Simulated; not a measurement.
**Angle-resolved view of the (210) face of CsCl-type YCu (slab Y6Cu5)**

Aim: the bands that angle-resolved photoemission would see on the (210) face of CsCl-type YCu (slab Y6Cu5), and the vacuum level.

Calculated with an electronic-structure code; DFT, LDA, plane-wave PAW, default files, scalar-relativistic.

### Step 1. The starting structure

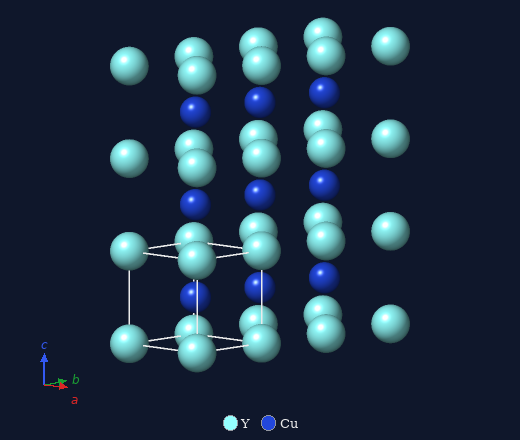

Start, viewed from a free direction; yttrium light teal, copper blue. 1×3×3 cells are drawn. Some periodic images of atoms are drawn too.

As a file:

```cif
data_structure
_symmetry_space_group_name_H-M 'P 1'
_symmetry_Int_Tables_number 1
_cell_length_a 3.4581
_cell_length_b 3.4581
_cell_length_c 3.4581
_cell_angle_alpha 90.000
_cell_angle_beta 90.000
_cell_angle_gamma 90.000
_cell_volume 41.35
loop_
_atom_site_label
_atom_site_type_symbol
_atom_site_fract_x
_atom_site_fract_y
_atom_site_fract_z
_atom_site_occupancy
Y1 Y 0.00000 0.00000 0.00000 1
Cu2 Cu 0.50000 0.50000 0.50000 1
```

### Step 2. The crystal that the slab is cut from

The crystal itself, as given and without relaxation, is the reference for what the surface changes.

input.yaml

```yaml
crystal:
  lattice:
    - [3.45811539, 0.0, 0.0]
    - [0.0, 3.45811539, 0.0]
    - [0.0, 0.0, 3.45811539]
  atoms:
    - { symbol: "Y", position: [0.0, 0.0, 0.0] }
    - { symbol: Cu, position: [0.5, 0.5, 0.5] }
kpoints:
  mp_grid: { grid: [12, 12, 12] }
scf:
  occupations: { method: fermi_dirac, width: 0.05 }
  n_extra_bands: 12
hamiltonian:
  xc: lda
  pseudopotentials: { kind: paw }
output:
  forces: true
  stress: true
  dos:
    projected: true
    de: 0.05
    e_range: [-30, 12]
    nscf_kmesh: { grid: [16, 16, 16] }
```

On the command line:

```sh
dft run input.yaml --threads 4 --pin off --max-ram 14336MiB --backend cpu --events-out ev --progress --plain --runs-dir out
```

Numbers of over 12 decimals in the logs are rounded to 6 here.

Log:

```text
scf.n_extra_bands = 12 over 15 filled bands (N_el = 30.0): the run solves 27 bands
Engine: dft, aarch64-unknown-linux-gnu
Pseudopotentials: kind: paw
Pseudopotential: Y, paw, valence charge 11, recommended cutoff 420 eV (normal), Y.paw
Pseudopotential: Cu, paw, valence charge 19, recommended cutoff 420 eV (normal), Cu.paw
Functional definition: SPW92
  exchange = slater_x
  correlation = pw_c
Crystal: 2 atoms, lattice volume = 41.354 Å³
Basis set: ecut = 420 eV, 799 PW (Γ)
Bands: 27, of which v1, the nominal top of the filled ones, is band 15 counted from 1 (14 counted from 0)
Symmetry: 48 space group operations
Space group: Pm-3m (ITA 221), of the structure as read, at distance tolerance 3.5e-5 Å
k-points: 84 of 1728
Non-local potential: Y, projectors of the file, l = 0: 3, l = 1: 2, l = 2: 2, l = 3: 1
Non-local potential: Cu, projectors of the file, l = 0: 3, l = 1: 2, l = 2: 3, l = 3: 1
PAW form: soft (Blöchl's): semilocal exchange-correlation on the pseudo side does not see the compensation charge
PAW frozen core: Y, regenerated for the run's functional, and the local potential with it (the file was generated under x = pbe(κ = 0.804, μ = 0.219515), c = pbe(β = 0.066725))
PAW frozen core: Cu, regenerated for the run's functional, and the local potential with it (the file was generated under x = pbe(κ = 0.804, μ = 0.219515), c = pbe(β = 0.066725))
PAW one-centre angular grid: Y, 590 points (default); XC on 64 Gauss nodes
PAW one-centre angular grid: Cu, 590 points (default); XC on 64 Gauss nodes
Initial density: superposition of atomic densities (neutral atoms: chi_scale 0, normalization atom), corrected by the library's trained network
Initial wavefunctions: pseudopotential atomic-orbital guess
Functional: x = slater, c = lda
SCF iter   1: F=—  HF=-10301.694981 eV  |F-HF|=—  |Δ(HF+E_count)|=         —  Δρ=1.38e-2  dr2=3.45e-2  ethr=1.77e-3  ⟨swp⟩=5.7  Hψ=10135  notcnv=0  defer=56
preconditioner: auto → Kerker (q_TF=auto, 2.586 Å⁻¹)  [metal: Δε(μ)=0.048 eV  Ē_g=17.057 eV  σ=0.050 eV  W_gap=0.23  n_scr=18 (ndim 8)  ℏωp=25.8 eV  f_vac=0.000  D(μ)=1.08/eV (n_scr^D=6)]
SCF iter   2: F=—  HF=-10301.688535 eV  |F-HF|=—  |Δ(HF+E_count)|=   6.45e-3  Δρ=2.82e-3  dr2=1.30e-3  ethr=1.15e-4  ⟨swp⟩=2.0  Hψ=4068  notcnv=0  defer=317
SCF iter   3: F=—  HF=-10301.688250 eV  |F-HF|=—  |Δ(HF+E_count)|=   2.85e-4  Δρ=1.84e-3  dr2=5.34e-4  ethr=4.33e-6  ⟨swp⟩=1.3  Hψ=2013  notcnv=0  defer=317
SCF iter   4: F=—  HF=-10301.688080 eV  |F-HF|=—  |Δ(HF+E_count)|=   1.70e-4  Δρ=1.86e-4  dr2=1.80e-5  ethr=1.78e-6  ⟨swp⟩=2.0  Hψ=2103  notcnv=0  defer=317
SCF iter   5: F=—  HF=-10301.688079 eV  |F-HF|=—  |Δ(HF+E_count)|=   5.86e-8  Δρ=8.17e-5  dr2=3.63e-6  ethr=5.98e-8  ⟨swp⟩=2.4  Hψ=2706  notcnv=0  defer=317
SCF iter   6: F=—  HF=-10301.688079 eV  |F-HF|=—  |Δ(HF+E_count)|=   8.88e-8  Δρ=8.57e-6  dr2=1.88e-8  ethr=3.33e-10  ⟨swp⟩=7.6  Hψ=10442  notcnv=0
SCF iter   7: F=-10301.688079 eV  HF=-10301.688079 eV  |F-HF|=4.59e-9  |Δ(HF+E_count)|=   4.11e-9  Δρ=3.72e-6  dr2=4.09e-9  ethr=6.25e-11  ⟨swp⟩=4.0  Hψ=5505  notcnv=0
SCF 1 converged in 7 iterations: F = -10301.688079 eV  dr2 = 4.09e-9
  greatest PAW one-centre occupation: 1.000 electrons in one spin orbital (limit 2), on the Cu atom at site 1 (counted from 0), in its partial waves of l = 0
NSCF: frozen V_eff on 165 k-points
SCF converged after 7 iterations
Free energy (F): -10301.688079 eV
Harris-Foulkes:  -10301.688079 eV  (|F-HF|=4.59e-9)
Internal energy: -10301.678262 eV  (E = F + TS)
E sigma→0 (E₀):  -10301.683170 eV
Entropy (-TS):   -0.009818 eV (-4.909 meV/atom)
Fermi energy:    12.133079 eV
--- Per-component energies (eV) ---
  E_band       = -539.802137
  E_kinetic    = 606.019598
  E_local      = -5692.136729  (includes V_loc(G=0)·N_el)
  E_nonlocal   = 445.045380
  E_hartree    = 2460.195684
  E_xc         = -260.783134
  E_vxc        = -314.051185  (∫ρ·V_xc dr)
  E_paw        = -4315.583716  (= ΣΔE_a)
  E_vpaw       = -505.075831  (= ΣTr[D̂ρ^β])
  E_aug_tail   = 0.000200  (compensation charges beyond the density's cutoff)
  E_ewald      = -3545.214791
  E_core_change = 0.779246  (= ΣΔE_core)
  E_smearing   = -0.009818  (= −TS)
  E_closure    = -0.000000  (closes the sum)
  Σ components = -10301.688079   (vs F -10301.688079, Δ=0.00e0)
--- Forces (eV/Å), atoms counted from 1 ---
  atom   1  Y     -0.00000000     0.00000000    -0.00000000
  atom   2  Cu     0.00000000    -0.00000000    -0.00000000
  max |Σ_I F_I| component: 5.32e-29 eV/Å
--- Stress (GPa, compression-positive) ---
       -5.018943      -0.000000       0.000000
        0.000000      -5.018943       0.000000
        0.000000       0.000000      -5.018943
  P = ⅓ Tr σ = -5.0189 GPa (-50.189 kbar)
--- Band table (eV; the first three rows and the last of 84) ---
  k-point 0: bands = [... 11 lower, 9.2007, 9.2007, 9.2007, 12.5661, 12.5661, 16.8608, 16.8608, 16.8608, ... 8 higher]
  k-point 1: bands = [... 11 lower, 9.1968, 9.1968, 9.2060, 12.5588, 12.5776, 16.3211, 16.3211, 16.8593, ... 8 higher]
  k-point 2: bands = [... 11 lower, 9.1864, 9.1864, 9.2205, 12.5239, 12.5379, 15.5250, 15.5250, 16.8553, ... 8 higher]
  k-point 83: bands = [... 11 lower, 9.5013, 9.5013, 10.4522, 10.4522, 10.4522, 13.5890, 18.2915, 18.2915, ... 8 higher]
```

Elapsed: 2.3 s, on 4 threads of Arm Neoverse V2, shared host; peak memory 0.38 GiB; 8.2 s of CPU time.

Reading the cycles: dr2 is the Hartree energy of the density residual (eV), the measure of convergence; HF is the Harris–Foulkes estimate of the energy, which meets the free energy F at convergence.

This step gave:

| Quantity | Value |
| --- | --- |
| free energy | -10301.6881 eV |
| energy at zero smearing | -10301.6832 eV |
| smearing term TS | 0.009818 eV |
| Fermi energy | 12.13 eV |
| symmetry operations | 48 |
| pressure | -5.019 GPa |
| zero of energy | Fermi level |
| share of occupied states in no projected shell | 0.0097 of the occupied states in the window |
| DOS at the Fermi level | 1.116 states/eV/cell |

Recipe: projected DOS times atomic cross section and asymmetry factor (unpolarised light, 45° from the beam), occupied states only, Fermi edge at 20 K, a Lorentzian width of 0.05 eV growing by 0.03 eV per eV of binding energy, and a resolution of 0.35 eV. Curves are cut 10 eV under the photon energy, above any shell that the free atom's threshold puts out of reach, or at the lower edge of the window: 11.2 eV at 21.2 eV, 24.4 eV at 100 eV, 24.4 eV at 400 eV, 24.4 eV at 1486.7 eV and 24.4 eV at 5414.7 eV. Matrix elements of the solid and inelastic losses aren't modelled, nor non-dipole terms, which matter above 3 keV.

Share of each shell in the spectrum's area (%), by photon energy:

```
shell  21.2 eV  100 eV  400 eV  1486.7 eV  5414.7 eV
 Y 5s      0.1     0.1     0.2        0.7        1.9
 Y 4p      0.0     5.3    16.9       54.5       83.6
 Y 4d     53.1     1.0     4.2        4.6        1.9
Cu 4s      0.1     0.2     0.4        1.2        2.7
Cu 3d     46.6    93.4    78.2       38.9        9.8
```

Cross sections used, in Mb an electron:

```
shell  21.2 eV  100 eV  400 eV  1486.7 eV  5414.7 eV
 Y 5s    0.034   0.014  0.0018     2.0e-4     1.6e-5
 Y 4p        -   0.062   0.020     0.0021     8.9e-5
 Y 4d      4.2   0.028   0.012     4.0e-4     4.7e-6
Cu 4s    0.027   0.018  0.0027     2.8e-4     1.9e-5
Cu 3d     0.80    0.72   0.051     8.0e-4     5.5e-6
```

At this lattice the functional leaves a pressure of -5.0 GPa, which narrows the bands against the functional's own equilibrium. At the Fermi level the DOS is 1.12 states/eV a cell, and on the broadened curves Y 4d holds 69 % of the total there.

### Step 3. Relaxing the atoms

System of this step: Y6Cu5. The cell holds 11 atoms: 6 Y and 5 Cu. Its edges and angles: a = 3.458 Å, b = 7.733 Å, c = 21.733 Å, α = 90.0°, β = 90.0°, γ = 90.0°. It derives from YCu. How the cell was made: not stoichiometric; both faces alike. Regions: L1, 1 atom (1 Y); L2, 1 atom (1 Cu); L3, 1 atom (1 Y); mid, 5 atoms (3 Cu and 2 Y); rest, 3 atoms (2 Y and 1 Cu). Vacuum lies along c.

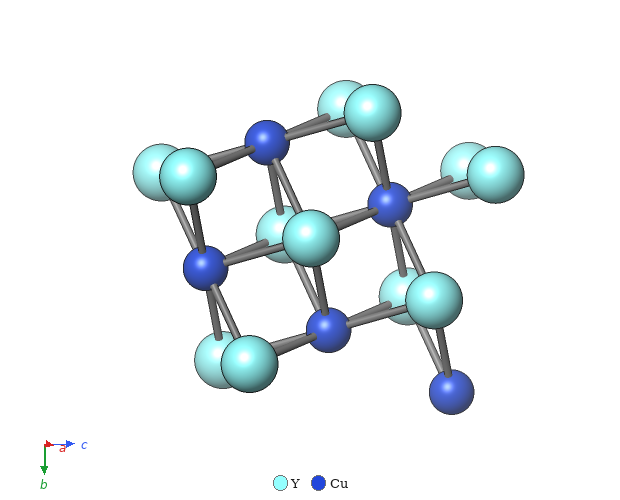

The cell of this step (yttrium light teal, copper blue). Some periodic images of atoms are drawn too.

The cut or typed positions aren't at rest, and spectra shift with geometry, so the relaxation comes first. 3 atoms are held to stand for the bulk.

input.yaml

```yaml
crystal:
  lattice:
    - [3.45811539, 0.0, 0.0]
    - [0.0, 7.7325810861, 0.0]
    - [0.0, 0.0, 21.7325810861]
  atoms:
    - { symbol: "Y", position: [1.0, 0.21943911, 0.677902962] }
    - { symbol: Cu, position: [0.5, 0.91943911, 0.642322369] }
    - { symbol: "Y", position: [1.0, 0.61943911, 0.606741777] }
    - { symbol: Cu, position: [0.5, 0.31943911, 0.571161185] }
    - { symbol: "Y", position: [1.0, 0.01943911, 0.535580592] }
    - { symbol: Cu, position: [0.5, 0.71943911, 0.5] }
    - { symbol: "Y", position: [1.0, 0.41943911, 0.464419408] }
    - { symbol: Cu, position: [0.5, 0.11943911, 0.428838815] }
    - { symbol: "Y", position: [1.0, 0.81943911, 0.393258223] }
    - { symbol: Cu, position: [0.5, 0.51943911, 0.357677631] }
    - { symbol: "Y", position: [1.0, 0.21943911, 0.322097038] }
kpoints:
  mp_grid: { grid: [10, 4, 1] }
scf:
  occupations: { method: fermi_dirac, width: 0.05 }
  n_extra_bands: 10
hamiltonian:
  xc: lda
  pseudopotentials: { kind: paw }
output:
  forces: true
  write_potential: true
  volumetric_format: []
relax:
  f_tol: 0.03
  max_steps: 45
  constraints: [{ sites: [4, 5, 6] }]
```

Log:

```text
[...]
Crystal: 11 atoms, lattice volume = 581.133 Å³
Basis set: ecut = 420 eV, 11351 PW (Γ)
Bands: 91, of which v1, the nominal top of the filled ones, is band 81 counted from 1 (80 counted from 0)
Symmetry: 4 space group operations
[...]
k-points: 18 of 40
[...]
SCF iter   1: F=—  HF=-55249.245521 eV  |F-HF|=—  |Δ(HF+E_count)|=         —  Δρ=7.75e-3  dr2=3.35e-1  ethr=1.77e-3  ⟨swp⟩=8.2  Hψ=6548  notcnv=0
[...]
SCF iter   8: F=-55249.187542 eV  HF=-55249.187543 eV  |F-HF|=1.70e-6  |Δ(HF+E_count)|=   8.93e-6  Δρ=4.85e-5  dr2=1.43e-5  ethr=1.40e-8  ⟨swp⟩=10.4  Hψ=14396  notcnv=0
SCF 1 converged in 8 iterations: F = -55249.187542 eV  dr2 = 1.43e-5
[...]
relax step   1: F+E_penalty+E_count = -55249.18754155 eV  Δ(F+E_penalty+E_count) = +0.000e0 eV  max|allowed force component| = 8.625e-1 eV/Å  Δτ_max = 0.0000 Å  (8 SCF iters, dr2 threshold 2.25e-5 eV, accepted)
[...]
iter 1 solved again at ethr=8.58e-4 eV; its pass at ethr=3.10e-3 eV (dr2=1.38e0 eV) is discarded
[...]
SCF iter   9: F=-55249.716806 eV  HF=-55249.716812 eV  |F-HF|=6.11e-6  |Δ(HF+E_count)|=   1.50e-5  Δρ=3.75e-5  dr2=7.16e-6  ethr=2.89e-8  ⟨swp⟩=10.8  Hψ=14156  notcnv=0
SCF 2 converged in 9 iterations: F = -55249.716806 eV  dr2 = 7.16e-6
relax step   2: F+E_penalty+E_count = -55249.71680611 eV  Δ(F+E_penalty+E_count) = -5.293e-1 eV  max|allowed force component| = 4.412e-1 eV/Å  Δτ_max = 0.1948 Å  (9 SCF iters, dr2 threshold 4.65e-5 eV, accepted)
[...]
SCF iter   9: F=-55249.863435 eV  HF=-55249.863438 eV  |F-HF|=3.22e-6  |Δ(HF+E_count)|=   8.07e-7  Δρ=3.08e-5  dr2=3.79e-6  ethr=7.56e-9  ⟨swp⟩=11.7  Hψ=15385  notcnv=0
SCF 3 converged in 9 iterations: F = -55249.863435 eV  dr2 = 3.79e-6
[...]
relax step   3: F+E_penalty+E_count = -55249.86343495 eV  Δ(F+E_penalty+E_count) = -1.466e-1 eV  max|allowed force component| = 1.323e-1 eV/Å  Δτ_max = 0.1940 Å  (9 SCF iters, dr2 threshold 1.22e-5 eV, accepted)
[...]
relax step   4: F+E_penalty+E_count = -55249.87567754 eV  Δ(F+E_penalty+E_count) = -1.224e-2 eV  max|allowed force component| = 4.263e-2 eV/Å  Δτ_max = 0.0561 Å  (9 SCF iters, dr2 threshold 1.57e-6 eV, accepted)
SCF iter   1: F=—  HF=-55249.878925 eV  |F-HF|=—  |Δ(HF+E_count)|=         —  Δρ=1.12e-3  dr2=5.06e-3  ethr=7.66e-5  ⟨swp⟩=3.4  Hψ=3054  notcnv=0
[...]
SCF iter   9: F=-55249.877086 eV  HF=-55249.877086 eV  |F-HF|=8.04e-9  |Δ(HF+E_count)|=   3.36e-8  Δρ=1.71e-6  dr2=1.58e-8  ethr=6.21e-11  ⟨swp⟩=9.3  Hψ=10808  notcnv=0
SCF 5 converged in 9 iterations: F = -55249.877086 eV  dr2 = 1.58e-8
relax step   5: F+E_penalty+E_count = -55249.87708604 eV  Δ(F+E_penalty+E_count) = -1.408e-3 eV  max|allowed force component| = 9.222e-3 eV/Å  Δτ_max = 0.0160 Å  (9 SCF iters, accepted)
NSCF: frozen V_eff on 18 k-points
the search or the solves at the SCF's close seem to have found levels that the self-consistency loop had missed (the run counts 1). By its estimate they hold under 1e-12 electrons; where the run keeps them, the occupations were computed again with them
WARN: The output density's exchange-correlation potential varies sharply where the density is thin. Do not read a vacuum level from v_tot or v_xc, or from such a field of the output density. On a cell that repeats whose density bears no net charge and no dipole along the vacuum's axis use v_es (v_loc + v_h of the components); under efield.dipole_correction with no amplitude use v_es + v_field, which holds any externa [...]
SCF converged after 9 iterations
Free energy (F): -55249.877086 eV
[...]
Internal energy: -55249.822258 eV  (E = F + TS)
E sigma→0 (E₀):  -55249.849672 eV
Entropy (-TS):   -0.054828 eV (-4.984 meV/atom)
Fermi energy:    2.988607 eV
[...]
--- Forces (eV/Å), atoms counted from 1 ---
  atom   1  Y      0.00000000    -0.00049493    -0.00613916
  atom   2  Cu     0.00000000    -0.00722804    -0.00787304
  atom   3  Y      0.00000000     0.00922249    -0.00185807
  atom   4  Cu     0.00000000    -0.00562215     0.00444993
  atom   5  Y      0.00000000    -0.02853879    -0.76076151
  atom   6  Cu     0.00000000     0.00000000     0.00000000
  atom   7  Y      0.00000000     0.02853879     0.76076151
  atom   8  Cu     0.00000000     0.00562215    -0.00444993
  atom   9  Y      0.00000000    -0.00922249     0.00185807
  atom  10  Cu     0.00000000     0.00722804     0.00787304
  atom  11  Y      0.00000000     0.00049493     0.00613916
  max |Σ_I F_I| component: 1.73e-17 eV/Å
--- Band table (eV; the first three rows and the last of 18) ---
  k-point 0: bands = [... 77 lower, 1.9434, 2.6313, 3.1962, 3.2483, 3.3701, 3.3728, 3.4871, 3.6545, ... 6 higher]
  k-point 1: bands = [... 77 lower, 2.2541, 2.6775, 3.1828, 3.2538, 3.2625, 3.3230, 3.4001, 3.5638, ... 6 higher]
  k-point 2: bands = [... 77 lower, 2.6522, 2.7495, 2.9762, 3.1752, 3.2978, 3.3499, 3.3656, 3.4272, ... 6 higher]
  k-point 17: bands = [... 77 lower, 1.5663, 2.0266, 2.1361, 2.4739, 2.5327, 3.5346, 3.7677, 3.8188, ... 6 higher]
--- Relaxed structure (5 steps of the walk, 5 accepted, 0 SCFs on fresh bases) ---
  F+E_penalty+E_count = -55249.87708604 eV   max|allowed force component| = 9.222e-3 eV/Å
  atoms:
    - { symbol: Y, position: [1.0, 0.196669, 0.669045] }
    - { symbol: Cu, position: [0.5, 0.927823, 0.627164] }
    - { symbol: Y, position: [1.0, 0.622719, 0.603174] }
    - { symbol: Cu, position: [0.5, 0.326225, 0.579358] }
    - { symbol: Y, position: [1.0, 0.01943911, 0.535580592] }
    - { symbol: Cu, position: [0.5, 0.71943911, 0.5] }
    - { symbol: Y, position: [1.0, 0.41943911, 0.464419] }
    - { symbol: Cu, position: [0.5, 0.112653, 0.420642] }
    - { symbol: Y, position: [1.0, 0.816159, 0.396826] }
    - { symbol: Cu, position: [0.5, 0.511055, 0.372836] }
    - { symbol: Y, position: [1.0, 0.242209, 0.330955] }
```

The job ended after 73 s (4 threads; peak memory 1.7 GiB).

Step by step:

```
step  energy less that of the first step (eV)  largest force component (eV/Å)
   1                                   0.0000                          0.8625
   2                                  -0.5293                          0.4412
   3                                  -0.6759                          0.1323
   4                                  -0.6881                          0.0426
   5                                  -0.6895                          0.0092
```

Forces are held to the 4 operations that the run works with; a distortion that breaks them can't arise in this run.

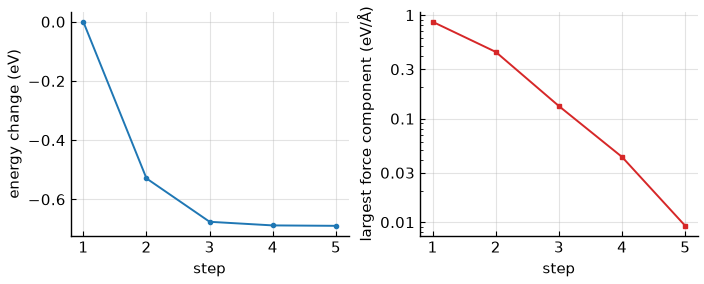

Energy and largest force along the relaxation.

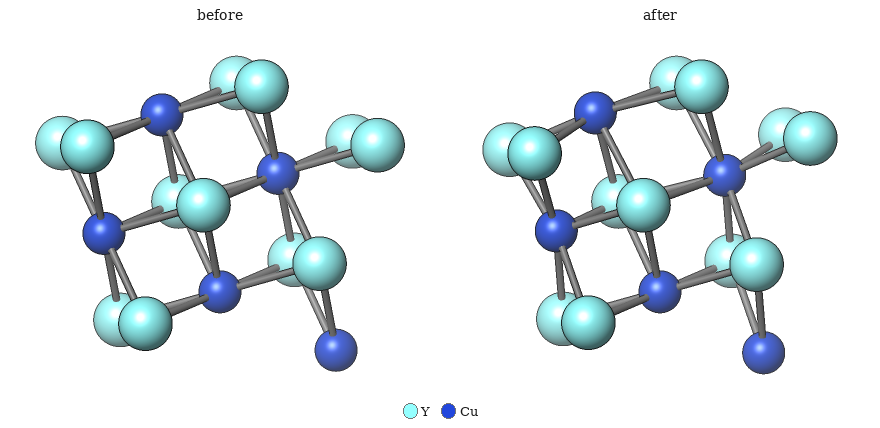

The structure before and after the relaxation, drawn at the same scale.

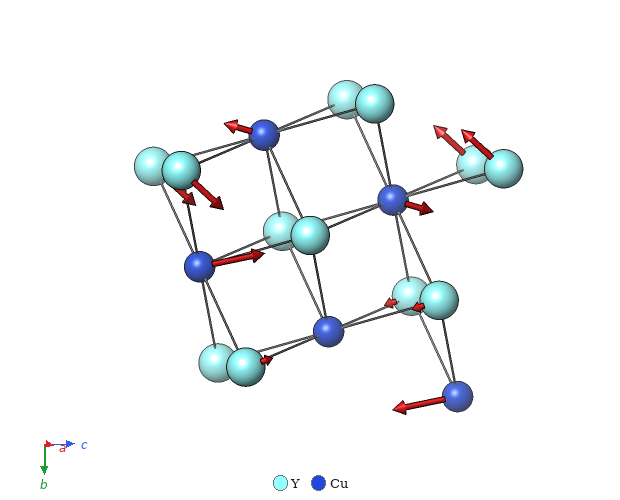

Displacements in the relaxation, exaggerated; the longest in the cell stands for 0.34 Å. Some periodic images of atoms are drawn too.

The atoms that moved most (Å):

```
atom     dx      dy      dz  length
Cu10  0.000  -0.065   0.329   0.336
 Cu2  0.000   0.065  -0.329   0.336
 Y11  0.000   0.176   0.193   0.261
  Y1  0.000  -0.176  -0.193   0.261
 Cu4  0.000   0.052   0.178   0.186
 Cu8  0.000  -0.052  -0.178   0.186
  Y3  0.000   0.025  -0.078   0.082
  Y9  0.000  -0.025   0.078   0.082
```

This step gave:

| Item | Value |
| --- | --- |
| free energy | -55249.8771 eV |
| energy at zero smearing | -55249.8497 eV |
| smearing term TS | 0.05483 eV |
| Fermi energy | 2.989 eV |
| symmetry operations | 4 |
| work function, upper face | 3.283 eV |
| work function, lower face | 3.283 eV |

The relaxation ends 63 meV an atom lower, with a largest force component of 0.0092 eV/Å on the free atoms.

(Part 1 of 2 ends here.)

[Logs are printed without paths, hosts, clocks, repeated set-up lines and the standing remarks that a program may print on its own settings, such as how far it seeks lower states.]

[Hosts, paths, dates, database ids (printed as entryN), source tags and the programs' standing remarks are cut or masked in the printed files.]

[Maps of the electrostatic potential energy from the program leave out the sawtooth potential of an applied field or a dipole correction, so their vacuum need not be flat; work functions include it.]
